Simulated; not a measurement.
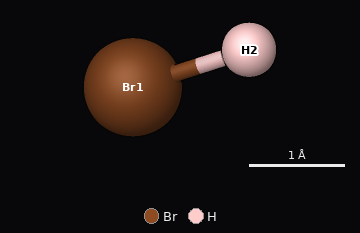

Figure 1. The starting structure (ball-and-stick view, seen at a tilt; atoms are numbered from 1 in the order of the input).

## Geometry relaxation of HBr

- system: HBr
- method: RKS PBE0-D4/def2-TZVP

Figures and captions count atoms from 1; the log counts them from 0 in places.

Input file
```yaml
crystal:
  periodic: [false, false, false]
  atoms:
    - {symbol: Br, position_ang: [0.837707, 2.181051, -0.986407]}
    - {symbol: H, position_ang: [-0.512374, 2.604046, -0.793961]}
basis:
  gaussian: {orbitals: def2-TZVP}
hamiltonian: {xc: pbe0, dispersion: d4}
relax: {f_tol: 0.005, max_steps: 200}
```

Run on 4 threads of Arm Neoverse V1, 23 GiB of memory available, shared host.

Command:
```bash
dft run in.yaml --threads 4 --pin off --events-out ev --progress --plain --max-ram 9574MiB
```

Log
```
Functional definition: PBE0
  name "PBE0"
  cite "Adamo & Barone, J. Chem. Phys. 110, 6158 (1999) doi:10.1063/1.478522"
  cite "Perdew, Burke & Ernzerhof, Phys. Rev. Lett. 77, 3865 (1996) doi:10.1103/PhysRevLett.77.3865"
  parent pbe
  parameter a = 0.25
  parameter kappa = 0.804
  parameter beta = 0.06672455060314922
  exchange = (1 - a)*pbe_x(kappa = kappa, mu = beta*pi^2/3) + a*exact_x
  correlation = pbe_c(beta = beta)
457 factors; their error is unknown
mean field evaluation 1: about -70054.0290 eV, gradient 6.5e0 eV
mean field evaluation 2: about -70054.0955 eV, gradient 3.6e0 eV
mean field evaluation 4: about -70054.1320 eV, gradient 7.0e-2 eV
mean field evaluation 8: about -70054.5721 eV, gradient 6.0e-3 eV
mean field -70054.57209882 eV, -2574.4580399372 hartree, gradient 2.2e-5 eV, S^2 0.000000; 0 other end points of the search recorded, 0 dependent functions left out
the calculation of the forces begins
reference -70054.57211610 eV, -2574.4580405724 hartree; 18, 18 occupied and 36, 36 virtual orbitals, 457 factors
relax step   1: F+E_penalty+E_count = -70054.57762055 eV  Δ(F+E_penalty+E_count) = +0.000e0 eV  max|allowed force component| = 1.759e-1 eV/Å  Δτ_max = 0.0000 Å  (23 SCF iters, accepted)
these checks for a lower state are left out or cut short: starts, cluster_reference, orbital_swaps, neighbouring_geometries, increment
457 factors; their error is unknown
mean field evaluation 16: about -70054.1322 eV, gradient 2.1e-4 eV
mean field -70054.57276104 eV, -2574.4580642735 hartree, gradient 9.2e-6 eV, S^2 0.000000; 0 other end points of the search recorded, 0 dependent functions left out
the calculation of the forces begins
reference -70054.57277832 eV, -2574.4580649084 hartree; 18, 18 occupied and 36, 36 virtual orbitals, 457 factors
relax step   2: F+E_penalty+E_count = -70054.57828078 eV  Δ(F+E_penalty+E_count) = -6.602e-4 eV  max|allowed force component| = 3.098e-2 eV/Å  Δτ_max = 0.0030 Å  (29 SCF iters, accepted)
these checks for a lower state are left out or cut short: starts, cluster_reference, orbital_swaps, neighbouring_geometries, increment
457 factors; their error is unknown
mean field -70054.57278216 eV, -2574.4580650495 hartree, gradient 9.1e-6 eV, S^2 0.000000; 0 other end points of the search recorded, 0 dependent functions left out
the calculation of the forces begins
reference -70054.57279944 eV, -2574.4580656844 hartree; 18, 18 occupied and 36, 36 virtual orbitals, 457 factors
relax step   3: F+E_penalty+E_count = -70054.57830148 eV  Δ(F+E_penalty+E_count) = -2.069e-5 eV  max|allowed force component| = 1.934e-4 eV/Å  Δτ_max = 0.0006 Å  (30 SCF iters, accepted)
457 factors; their error is unknown
mean field evaluation 32: about -70054.1322 eV, gradient 1.2e-4 eV
```

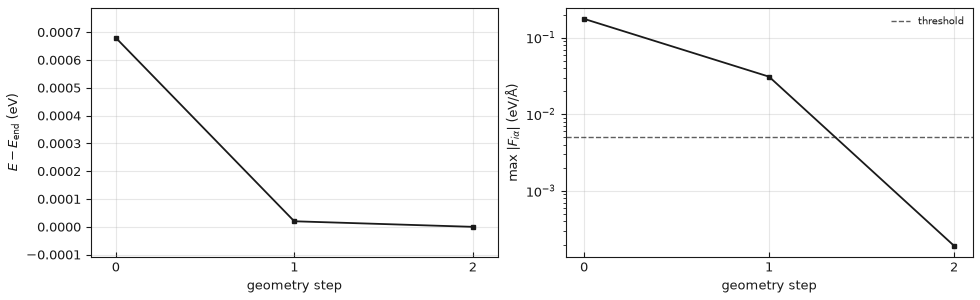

Figure 2. Progress of the relaxation, step by step (the first geometry is step 0 here and step 1 in the log). The energy falls by 0.001 eV in 2 geometry steps. The largest force component goes from 0.18 to 0.00019 eV/Å. The atoms keep their places after the best rigid fit (all moves are under 0.005 Å). Among the contacts that change: Br1–H2 1.428 → 1.421 Å. (Atoms are counted from 1 in the order of the input.)

```
mean field -70054.57278216 eV, -2574.4580650495 hartree, gradient 9.1e-6 eV, S^2 0.000000; 1 other end points of the search recorded, 0 dependent functions left out
the calculation of the forces begins
reference -70054.57279944 eV, -2574.4580656844 hartree; 18, 18 occupied and 36, 36 virtual orbitals, 457 factors
Total energy: -70054.57831875 eV, -2574.4582685155 hartree
Atom 0 at     0.834264     2.182130    -0.985916 Å, force     0.000193    -0.000061    -0.000028 eV/Å
Atom 1 at    -0.508931     2.602967    -0.794452 Å, force    -0.000193     0.000061     0.000028 eV/Å
Dipole moment:    -0.187539     0.058758     0.026733 e Å
```

Trajectory as extended XYZ (Å, eV, eV/Å), 3 frames, from step=1 to step=3
```
2
Properties=species:S:1:pos:R:3:forces:R:3 step=1 energy=-70054.57762
Br    0.8377    2.1811   -0.9864   -0.1759   0.0551   0.0251
H    -0.5124    2.6040   -0.7940    0.1759  -0.0551  -0.0251
2
Properties=species:S:1:pos:R:3:forces:R:3 step=2 energy=-70054.57828
Br    0.8349    2.1819   -0.9860   -0.0310   0.0097   0.0044
H    -0.5095    2.6032   -0.7944    0.0310  -0.0097  -0.0044
2
Properties=species:S:1:pos:R:3:forces:R:3 step=3 energy=-70054.57830
Br    0.8343    2.1821   -0.9859    0.0002  -0.0001   0.0000
H    -0.5089    2.6030   -0.7945   -0.0002   0.0001   0.0000
```

Results in brief

| quantity | value |
| --- | --- |
| outcome | converged |
| total energy | −70054.5783 eV |
| mean-field energy | −70054.5728 eV |
| dispersion energy | −0.0055 eV |
| SCF solution under orbital rotations | stable |
| largest force (length of the vector) at the end | under 0.001 eV/Å |
| dipole moment | 0.95 D |
| wall time | 0.95 s (CPU time 2.9 s) |
| peak memory | 0.46 GiB |
